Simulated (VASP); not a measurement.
# VClO: zone-centre modes as displacements

VClO, orthorhombic, space group Pmmn (No. 59), with a = 3.300 Å, b = 3.780 Å and c = 7.910 Å. The arrows show how the atoms move in three of the vibrations at the zone centre; half a period later all arrows turn round. Modes computed with LDA+U in VASP (6 × 6 × 4 k-points).

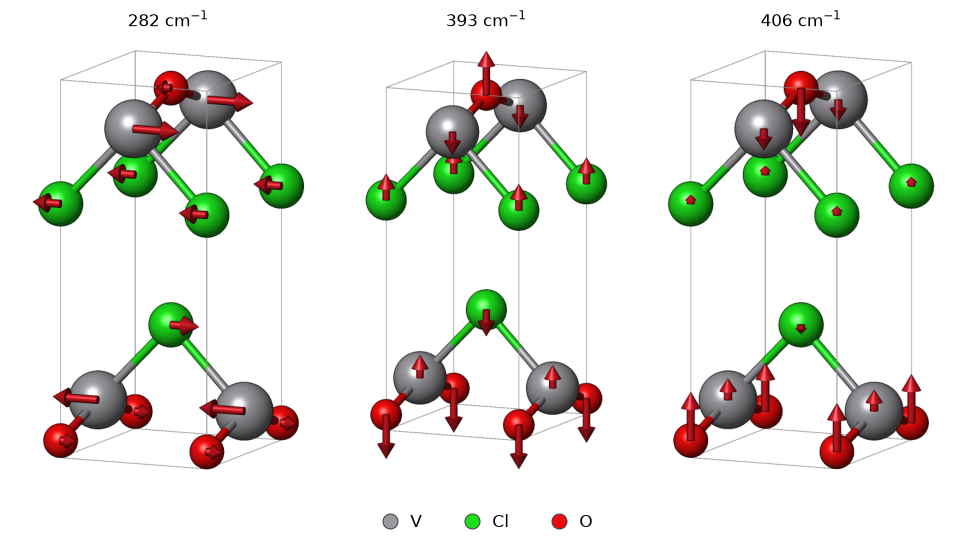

The mode at 282 cm⁻¹: V has 77 % of the kinetic energy. The mode at 393 cm⁻¹: O has 37 % of the kinetic energy. The mode at 406 cm⁻¹: O has 58 % of the kinetic energy.

The run is spin-polarised. Its layers are held together partly by dispersion forces, which LDA+U leaves out, so spacings and soft modes between them are uncertain.

Run time: 39 min on 4 MPI ranks of Intel Xeon Platinum 8488C (Sapphire Rapids), shared host (VASP, finite displacements, LDA+U, spin-polarised, VClO, 6 atoms, k-mesh 6×6×4, cutoff 520 eV).
